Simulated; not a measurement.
Molecular dynamics of C$_{9}$H$_{12}$ (part 1 of 4)

C$_{9}$H$_{12}$, SMILES CCCc1ccccc1, computed with RKS BLYP-d4/6-31G*.

The geometry comes from this level: PBE0-D4/def2-TZVP. Figures and captions count atoms from 1; the log counts them from 0 in places.

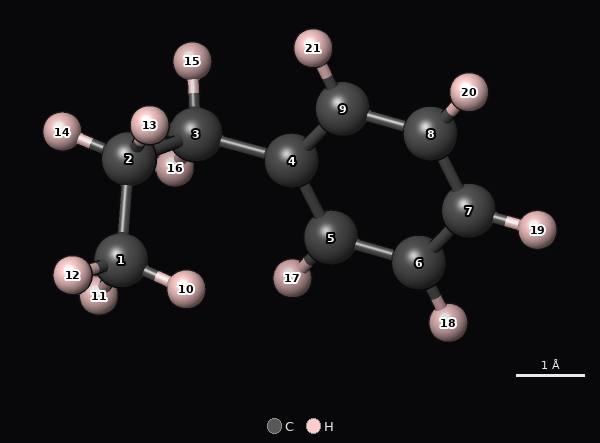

Figure 1. The structure as given in the input (ball-and-stick view, seen at a tilt; atoms are numbered from 1 in the order of the input).

Results in brief:

- outcome: finished
- mean temperature over the second half: 169 K
- trajectory: 50 steps, 50 fs
- ensemble: nvt_nose_hoover
- temperature in the input: 300 K
- time step: 1 fs
- potential energy (last step): −9524.6184 eV
- mean-field energy (last step): −9523.4061 eV
- dispersion energy (last step): −1.2123 eV
- SCF solution under orbital rotations (last step): stable
- largest force (length of the vector) (last step): 1.739 eV/Å
- dipole moment (last step): 0.28 D
- hardware: 2 CPU threads, shared host
- wall time: 3.7 min (CPU time 5.7 min)
- peak memory: 0.3 GiB

Remarks:

So short a trajectory is not equilibrated. The temperature stays far from the 300 K of the thermostat over the second half: the run isn't equilibrated.

Input file:
```yaml
crystal:
  periodic: [false, false, false]
  atoms:
    - {symbol: C, position_ang: [0.275226, -2.220145, -1.185857]}
    - {symbol: C, position_ang: [0.790415, -2.034856, 0.230146]}
    - {symbol: C, position_ang: [-0.115480, -1.158576, 1.098119]}
    - {symbol: C, position_ang: [-0.220117, 0.254518, 0.602633]}
    - {symbol: C, position_ang: [-1.332748, 0.691891, -0.108371]}
    - {symbol: C, position_ang: [-1.405912, 1.988807, -0.595577]}
    - {symbol: C, position_ang: [-0.362067, 2.873976, -0.376670]}
    - {symbol: C, position_ang: [0.752702, 2.452532, 0.334290]}
    - {symbol: C, position_ang: [0.819959, 1.155801, 0.817330]}
    - {symbol: H, position_ang: [0.188568, -1.263023, -1.705286]}
    - {symbol: H, position_ang: [-0.714201, -2.687240, -1.186008]}
    - {symbol: H, position_ang: [0.943284, -2.857923, -1.768865]}
    - {symbol: H, position_ang: [1.791715, -1.591518, 0.202458]}
    - {symbol: H, position_ang: [0.898874, -3.010780, 0.714701]}
    - {symbol: H, position_ang: [0.270292, -1.155041, 2.122462]}
    - {symbol: H, position_ang: [-1.114514, -1.604719, 1.139499]}
    - {symbol: H, position_ang: [-2.154716, 0.004549, -0.281394]}
    - {symbol: H, position_ang: [-2.283307, 2.308900, -1.146426]}
    - {symbol: H, position_ang: [-0.417750, 3.888706, -0.753618]}
    - {symbol: H, position_ang: [1.571613, 3.139437, 0.516845]}
    - {symbol: H, position_ang: [1.693765, 0.835406, 1.376692]}
basis:
  gaussian: {orbitals: "6-31G*"}
hamiltonian: {xc: {name: BLYP}, dispersion: d4}
md: {timestep: 1 fs, n_steps: 50, ensemble: nvt_nose_hoover, temperature: 300, initial_velocities: maxwell_boltzmann, seed: 892}
```

Command:
```bash
dft run in.yaml --threads 2 --pin off --events-out ev --progress --plain --max-ram 22528MiB --backend cpu
```

What the program printed:
```
Functional definition: BLYP
  name "BLYP"
  cite "Becke, Phys. Rev. A 38, 3098 (1988) doi:10.1103/PhysRevA.38.3098"
  cite "Lee, Yang & Parr, Phys. Rev. B 37, 785 (1988) doi:10.1103/PhysRevB.37.785"
  parameter beta = 0.0042
  parameter a = 0.04918
  parameter b = 0.132
  parameter c = 0.2533
  parameter d = 0.349
  exchange = b88_x(beta = beta)
  correlation = lyp_c(a = a, b = b, c = c, d = d)
2007 factors; their error is unknown
mean field evaluation 1: about -9506.2421 eV, gradient 8.2e1 eV
mean field evaluation 2: about -9488.6388 eV, gradient 1.2e2 eV
mean field evaluation 4: about -9523.5780 eV, gradient 1.0e1 eV
mean field evaluation 8: about -9523.8685 eV, gradient 2.0e-1 eV
mean field evaluation 16: about -9523.6930 eV, gradient 6.8e-4 eV
mean field -9523.69301285 eV, -349.9892628312 hartree, gradient 3.0e-5 eV, S^2 0.000000; 0 other end points of the search recorded, 0 dependent functions left out
the calculation of the forces begins
reference -9523.69338105 eV, -349.9892763623 hartree; 33, 33 occupied and 126, 126 virtual orbitals, 2007 factors
md step     0: t =     0.00 fs  T =   300.0 K  F+E_penalty+E_count = -9524.94044870 eV  E_kin = 0.736782 eV  conserved = -9524.20366671 eV  (33 SCF iters)
these checks for a lower state are left out or cut short: starts, cluster_reference, orbital_swaps, neighbouring_geometries, increment
2007 factors; their error is unknown
mean field -9523.61902995 eV, -349.9865440098 hartree, gradient 1.3e-5 eV, S^2 0.000000; 0 other end points of the search recorded, 0 dependent functions left out
the calculation of the forces begins
reference -9523.61939771 eV, -349.9865575248 hartree; 33, 33 occupied and 126, 126 virtual orbitals, 2007 factors
md step     1: t =     1.00 fs  T =   272.7 K  F+E_penalty+E_count = -9524.86517571 eV  E_kin = 0.669829 eV  conserved = -9524.19534782 eV  (32 SCF iters, 3 dispersion substeps)
[... from here on the SCF iterations and repeated set-up lines of each step are left out, up to the last step ...]
md step     2: t =     2.00 fs  T =   211.3 K  F+E_penalty+E_count = -9524.70420543 eV  E_kin = 0.518859 eV  conserved = -9524.18536128 eV  (32 SCF iters, 3 dispersion substeps)
md step     3: t =     3.00 fs  T =   170.8 K  F+E_penalty+E_count = -9524.60294224 eV  E_kin = 0.419368 eV  conserved = -9524.18362632 eV  (32 SCF iters, 3 dispersion substeps)
md step     4: t =     4.00 fs  T =   165.6 K  F+E_penalty+E_count = -9524.59356446 eV  E_kin = 0.406595 eV  conserved = -9524.18708891 eV  (33 SCF iters, 3 dispersion substeps)
md step     5: t =     5.00 fs  T =   177.4 K  F+E_penalty+E_count = -9524.62586832 eV  E_kin = 0.435694 eV  conserved = -9524.19039979 eV  (32 SCF iters, 3 dispersion substeps)
md step     6: t =     6.00 fs  T =   183.7 K  F+E_penalty+E_count = -9524.64424941 eV  E_kin = 0.451058 eV  conserved = -9524.19356580 eV  (32 SCF iters, 3 dispersion substeps)
md step     7: t =     7.00 fs  T =   167.2 K  F+E_penalty+E_count = -9524.60396522 eV  E_kin = 0.410539 eV  conserved = -9524.19397878 eV  (32 SCF iters, 3 dispersion substeps)
md step     8: t =     8.00 fs  T =   135.3 K  F+E_penalty+E_count = -9524.51709168 eV  E_kin = 0.332167 eV  conserved = -9524.18566334 eV  (32 SCF iters, 3 dispersion substeps)
md step     9: t =     9.00 fs  T =   135.7 K  F+E_penalty+E_count = -9524.51226008 eV  E_kin = 0.333186 eV  conserved = -9524.18001672 eV  (33 SCF iters, 3 dispersion substeps)
md step    10: t =    10.00 fs  T =   190.7 K  F+E_penalty+E_count = -9524.65934934 eV  E_kin = 0.468239 eV  conserved = -9524.19234202 eV  (33 SCF iters, 3 dispersion substeps)
md step    11: t =    11.00 fs  T =   239.3 K  F+E_penalty+E_count = -9524.78804782 eV  E_kin = 0.587766 eV  conserved = -9524.20193170 eV  (32 SCF iters, 3 dispersion substeps)
md step    12: t =    12.00 fs  T =   227.7 K  F+E_penalty+E_count = -9524.75292647 eV  E_kin = 0.559143 eV  conserved = -9524.19591385 eV  (32 SCF iters, 3 dispersion substeps)
md step    13: t =    13.00 fs  T =   180.0 K  F+E_penalty+E_count = -9524.62604193 eV  E_kin = 0.442191 eV  conserved = -9524.18642635 eV  (32 SCF iters, 3 dispersion substeps)
md step    14: t =    14.00 fs  T =   147.0 K  F+E_penalty+E_count = -9524.54239987 eV  E_kin = 0.361040 eV  conserved = -9524.18432408 eV  (33 SCF iters, 3 dispersion substeps)
md step    15: t =    15.00 fs  T =   144.9 K  F+E_penalty+E_count = -9524.53936658 eV  E_kin = 0.355762 eV  conserved = -9524.18695245 eV  (33 SCF iters, 3 dispersion substeps)
md step    16: t =    16.00 fs  T =   160.4 K  F+E_penalty+E_count = -9524.57963402 eV  E_kin = 0.393946 eV  conserved = -9524.18947682 eV  (32 SCF iters, 3 dispersion substeps)
md step    17: t =    17.00 fs  T =   175.4 K  F+E_penalty+E_count = -9524.61914875 eV  E_kin = 0.430816 eV  conserved = -9524.19264589 eV  (32 SCF iters, 3 dispersion substeps)
md step    18: t =    18.00 fs  T =   171.5 K  F+E_penalty+E_count = -9524.61097065 eV  E_kin = 0.421149 eV  conserved = -9524.19471255 eV  (32 SCF iters, 3 dispersion substeps)
md step    19: t =    19.00 fs  T =   145.7 K  F+E_penalty+E_count = -9524.54077601 eV  E_kin = 0.357745 eV  conserved = -9524.18848417 eV  (33 SCF iters, 3 dispersion substeps)
md step    20: t =    20.00 fs  T =   137.2 K  F+E_penalty+E_count = -9524.51151760 eV  E_kin = 0.336988 eV  conserved = -9524.18052075 eV  (53 SCF iters, 3 dispersion substeps)
md step    21: t =    21.00 fs  T =   180.5 K  F+E_penalty+E_count = -9524.62661783 eV  E_kin = 0.443236 eV  conserved = -9524.19002074 eV  (32 SCF iters, 3 dispersion substeps)
md step    22: t =    22.00 fs  T =   228.6 K  F+E_penalty+E_count = -9524.75540998 eV  E_kin = 0.561538 eV  conserved = -9524.20138581 eV  (32 SCF iters, 3 dispersion substeps)
md step    23: t =    23.00 fs  T =   221.9 K  F+E_penalty+E_count = -9524.73320061 eV  E_kin = 0.545018 eV  conserved = -9524.19668976 eV  (32 SCF iters, 3 dispersion substeps)
md step    24: t =    24.00 fs  T =   176.4 K  F+E_penalty+E_count = -9524.61099530 eV  E_kin = 0.433194 eV  conserved = -9524.18721467 eV  (32 SCF iters, 3 dispersion substeps)
md step    25: t =    25.00 fs  T =   141.0 K  F+E_penalty+E_count = -9524.52114195 eV  E_kin = 0.346343 eV  conserved = -9524.18496731 eV  (33 SCF iters, 3 dispersion substeps)
md step    26: t =    26.00 fs  T =   133.2 K  F+E_penalty+E_count = -9524.50328562 eV  E_kin = 0.327045 eV  conserved = -9524.18709864 eV  (33 SCF iters, 3 dispersion substeps)
md step    27: t =    27.00 fs  T =   142.7 K  F+E_penalty+E_count = -9524.52769939 eV  E_kin = 0.350484 eV  conserved = -9524.18880591 eV  (32 SCF iters, 3 dispersion substeps)
md step    28: t =    28.00 fs  T =   156.1 K  F+E_penalty+E_count = -9524.56225439 eV  E_kin = 0.383297 eV  conserved = -9524.19138089 eV  (32 SCF iters, 3 dispersion substeps)
md step    29: t =    29.00 fs  T =   157.3 K  F+E_penalty+E_count = -9524.56715048 eV  E_kin = 0.386385 eV  conserved = -9524.19410279 eV  (32 SCF iters, 3 dispersion substeps)
md step    30: t =    30.00 fs  T =   138.4 K  F+E_penalty+E_count = -9524.51552627 eV  E_kin = 0.339818 eV  conserved = -9524.18994391 eV  (32 SCF iters, 3 dispersion substeps)
md step    31: t =    31.00 fs  T =   128.7 K  F+E_penalty+E_count = -9524.48235881 eV  E_kin = 0.316098 eV  conserved = -9524.18134465 eV  (33 SCF iters, 3 dispersion substeps)
md step    32: t =    32.00 fs  T =   167.4 K  F+E_penalty+E_count = -9524.58258661 eV  E_kin = 0.411019 eV  conserved = -9524.18763674 eV  (33 SCF iters, 3 dispersion substeps)
md step    33: t =    33.00 fs  T =   221.9 K  F+E_penalty+E_count = -9524.72772410 eV  E_kin = 0.545044 eV  conserved = -9524.20008795 eV  (32 SCF iters, 3 dispersion substeps)
md step    34: t =    34.00 fs  T =   229.9 K  F+E_penalty+E_count = -9524.74305454 eV  E_kin = 0.564710 eV  conserved = -9524.19733900 eV  (32 SCF iters, 3 dispersion substeps)
md step    35: t =    35.00 fs  T =   197.4 K  F+E_penalty+E_count = -9524.65215943 eV  E_kin = 0.484892 eV  conserved = -9524.18779274 eV  (32 SCF iters, 3 dispersion substeps)
md step    36: t =    36.00 fs  T =   171.4 K  F+E_penalty+E_count = -9524.58453084 eV  E_kin = 0.421041 eV  conserved = -9524.18536926 eV  (33 SCF iters, 3 dispersion substeps)
md step    37: t =    37.00 fs  T =   169.6 K  F+E_penalty+E_count = -9524.58109101 eV  E_kin = 0.416596 eV  conserved = -9524.18766445 eV  (33 SCF iters, 3 dispersion substeps)
md step    38: t =    38.00 fs  T =   181.2 K  F+E_penalty+E_count = -9524.60960110 eV  E_kin = 0.445068 eV  conserved = -9524.18907100 eV  (32 SCF iters, 3 dispersion substeps)
md step    39: t =    39.00 fs  T =   194.0 K  F+E_penalty+E_count = -9524.64135848 eV  E_kin = 0.476361 eV  conserved = -9524.19103791 eV  (32 SCF iters, 3 dispersion substeps)
md step    40: t =    40.00 fs  T =   194.0 K  F+E_penalty+E_count = -9524.64306210 eV  E_kin = 0.476540 eV  conserved = -9524.19415389 eV  (33 SCF iters, 3 dispersion substeps)
md step    41: t =    41.00 fs  T =   169.2 K  F+E_penalty+E_count = -9524.57856026 eV  E_kin = 0.415628 eV  conserved = -9524.19208864 eV  (32 SCF iters, 3 dispersion substeps)
md step    42: t =    42.00 fs  T =   139.4 K  F+E_penalty+E_count = -9524.49486651 eV  E_kin = 0.342465 eV  conserved = -9524.18288885 eV  (34 SCF iters, 3 dispersion substeps)
md step    43: t =    43.00 fs  T =   149.8 K  F+E_penalty+E_count = -9524.52085127 eV  E_kin = 0.368013 eV  conserved = -9524.18461282 eV  (33 SCF iters, 3 dispersion substeps)
md step    44: t =    44.00 fs  T =   189.4 K  F+E_penalty+E_count = -9524.62912968 eV  E_kin = 0.465056 eV  conserved = -9524.19740255 eV  (33 SCF iters, 3 dispersion substeps)
md step    45: t =    45.00 fs  T =   197.2 K  F+E_penalty+E_count = -9524.64622505 eV  E_kin = 0.484342 eV  conserved = -9524.19702151 eV  (33 SCF iters, 3 dispersion substeps)
md step    46: t =    46.00 fs  T =   168.1 K  F+E_penalty+E_count = -9524.56346483 eV  E_kin = 0.412850 eV  conserved = -9524.18749747 eV  (33 SCF iters, 3 dispersion substeps)
md step    47: t =    47.00 fs  T =   146.1 K  F+E_penalty+E_count = -9524.50528522 eV  E_kin = 0.358890 eV  conserved = -9524.18481448 eV  (33 SCF iters, 3 dispersion substeps)
md step    48: t =    48.00 fs  T =   149.8 K  F+E_penalty+E_count = -9524.51517013 eV  E_kin = 0.367887 eV  conserved = -9524.18718903 eV  (33 SCF iters, 3 dispersion substeps)
md step    49: t =    49.00 fs  T =   168.4 K  F+E_penalty+E_count = -9524.56030168 eV  E_kin = 0.413667 eV  conserved = -9524.18818003 eV  (33 SCF iters, 3 dispersion substeps)
these checks for a lower state are left out or cut short: starts, cluster_reference, orbital_swaps, neighbouring_geometries, increment
2007 factors; their error is unknown
mean field -9523.40567581 eV, -349.9787033899 hartree, gradient 8.5e-6 eV, S^2 0.000000; 0 other end points of the search recorded, 0 dependent functions left out
the calculation of the forces begins
reference -9523.40605111 eV, -349.9787171817 hartree; 33, 33 occupied and 126, 126 virtual orbitals, 2007 factors
2007 factors; their error is unknown
mean field evaluation 416: about -9523.5878 eV, gradient 2.5e-1 eV
mean field -9523.40567581 eV, -349.9787033899 hartree, gradient 1.8e-5 eV, S^2 0.000000; 1 other end points of the search recorded, 0 dependent functions left out
the calculation of the forces begins
reference -9523.40605111 eV, -349.9787171817 hartree; 33, 33 occupied and 126, 126 virtual orbitals, 2007 factors
md step    50: t =    50.00 fs  T =   192.2 K  F+E_penalty+E_count = -9524.61799209 eV  E_kin = 0.472083 eV  conserved = -9524.18935307 eV  (54 SCF iters, 3 dispersion substeps)
```

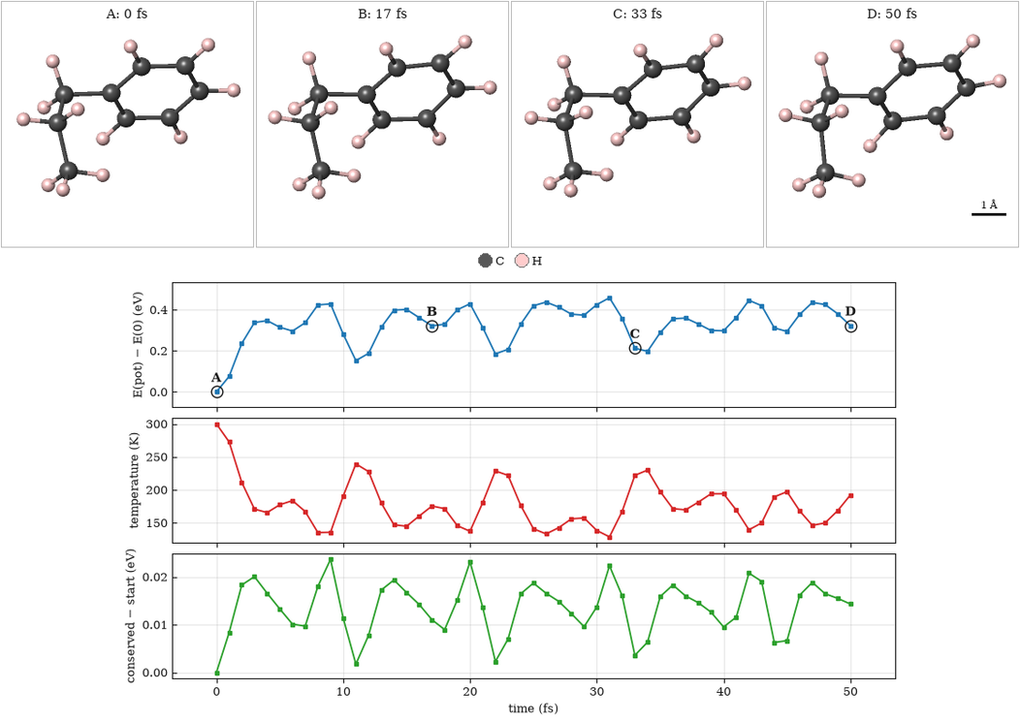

Figure 2. Frames of the molecular dynamics (ball-and-stick, seen at a tilt) above the curves, on which the letters mark them. The trajectory kept here has 51 frames over 50 fs. The temperature starts at 300 K, ranges from 129 to 300 K and averages 169 K over the second half. The potential energy ends 0.322 eV above its first value. The conserved quantity stays within 0.024 eV. After an unweighted best fit of the last frame on the first, the root-mean-square displacement is 0.19 Å, and H11 has moved furthest (0.39 Å).

```
Total energy: -9524.61836739 eV, -350.0232689833 hartree
Atom 0 at     0.244554    -2.456062    -1.144510 Å, force     0.599172    -1.381820     0.056728 eV/Å
Atom 1 at     0.801505    -2.087093     0.247460 Å, force     1.340268    -0.917563     0.355003 eV/Å
Atom 2 at    -0.103363    -1.148141     1.059345 Å, force    -0.258885    -0.500047     1.645150 eV/Å
Atom 3 at    -0.191046     0.236276     0.489872 Å, force     0.720883     1.324246     0.597461 eV/Å
Atom 4 at    -1.314011     0.704243    -0.209001 Å, force     0.415305     0.307962    -0.411579 eV/Å
Atom 5 at    -1.425685     2.080161    -0.568541 Å, force    -0.724768    -0.696530    -0.157423 eV/Å
Atom 6 at    -0.427315     3.006737    -0.280918 Å, force     0.966696     0.187773     0.767081 eV/Å
Atom 7 at     0.740039     2.548828     0.389136 Å, force     0.311227    -1.414031     0.258910 eV/Å
Atom 8 at     0.866078     1.171653     0.787503 Å, force    -1.142250     0.950688    -0.765361 eV/Å
Atom 9 at     0.092228    -1.550893    -1.731700 Å, force    -0.422673     0.156005    -0.317298 eV/Å
Atom 10 at    -0.675732    -3.091996    -1.028014 Å, force     0.225561     0.742014    -0.228753 eV/Å
Atom 11 at     0.968502    -3.124253    -1.718220 Å, force    -0.480920     0.703503     0.543481 eV/Å
Atom 12 at     1.858914    -1.654534     0.142333 Å, force    -1.113124    -0.256261     0.121602 eV/Å
Atom 13 at     0.929942    -3.034240     0.854642 Å, force    -0.000820     0.565156    -0.449584 eV/Å
Atom 14 at     0.317068    -1.026942     2.145424 Å, force    -0.556337    -0.409111    -1.508063 eV/Å
Atom 15 at    -1.132816    -1.644509     1.183780 Å, force     1.003204     0.660837    -0.224849 eV/Å
Atom 16 at    -2.023532    -0.068338    -0.537894 Å, force    -0.323676     0.465692     0.166792 eV/Å
Atom 17 at    -2.350216     2.425998    -1.043226 Å, force     0.034448    -0.068184    -0.117826 eV/Å
Atom 18 at    -0.536773     4.091171    -0.473952 Å, force    -0.076786    -0.492515    -0.150876 eV/Å
Atom 19 at     1.606367     3.185886     0.626194 Å, force    -0.414145     0.205203    -0.117937 eV/Å
Atom 20 at     1.753399     0.871998     1.356224 Å, force    -0.102381    -0.133016    -0.062657 eV/Å
Dipole moment:     0.017903    -0.049460     0.026482 e Å
```

Trajectory as extended XYZ (Å, eV, eV/Å), 38 of the 51 frames kept, from step=0 to step=50:
```
21
Properties=species:S:1:pos:R:3:forces:R:3 step=0 time_fs=0.0 energy=-9524.94045 temperature=300.0
C     0.2752   -2.2201   -1.1859   -0.0435  -0.0215  -0.2185
C     0.7904   -2.0349    0.2301    0.1905  -0.1158   0.0746
C    -0.1155   -1.1586    1.0981   -0.1324   0.0063   0.2131
C    -0.2201    0.2545    0.6026   -0.0037  -0.2753   0.1424
C    -1.3327    0.6919   -0.1084   -0.4142  -0.3142  -0.1120
C    -1.4059    1.9888   -0.5956   -0.4485   0.1461  -0.2837
C    -0.3621    2.8740   -0.3767   -0.0218   0.5137  -0.1877
C     0.7527    2.4525    0.3343    0.4200   0.3432   0.0861
C     0.8200    1.1558    0.8173    0.4356  -0.1451   0.2650
H     0.1886   -1.2630   -1.7053   -0.0392   0.2884  -0.1721
H    -0.7142   -2.6872   -1.1860   -0.3244  -0.1470  -0.0189
H     0.9433   -2.8579   -1.7689    0.2107  -0.2153  -0.2099
H     1.7917   -1.5915    0.2025    0.3298   0.1305  -0.0016
H     0.8989   -3.0108    0.7147    0.0541  -0.3236   0.1565
H     0.2703   -1.1550    2.1225    0.1159  -0.0328   0.3450
H    -1.1145   -1.6047    1.1395   -0.3078  -0.1718   0.0384
H    -2.1547    0.0045   -0.2814   -0.2538  -0.2165  -0.0505
H    -2.2833    2.3089   -1.1464   -0.2903   0.1002  -0.1790
H    -0.4178    3.8887   -0.7536   -0.0181   0.3346  -0.1236
H     1.5716    3.1394    0.5168    0.2705   0.2224   0.0621
H     1.6938    0.8354    1.3767    0.2707  -0.1064   0.1744
```

Hardware: 2 threads of AMD EPYC 7R13. The machine was shared with other jobs. The program was a development build.
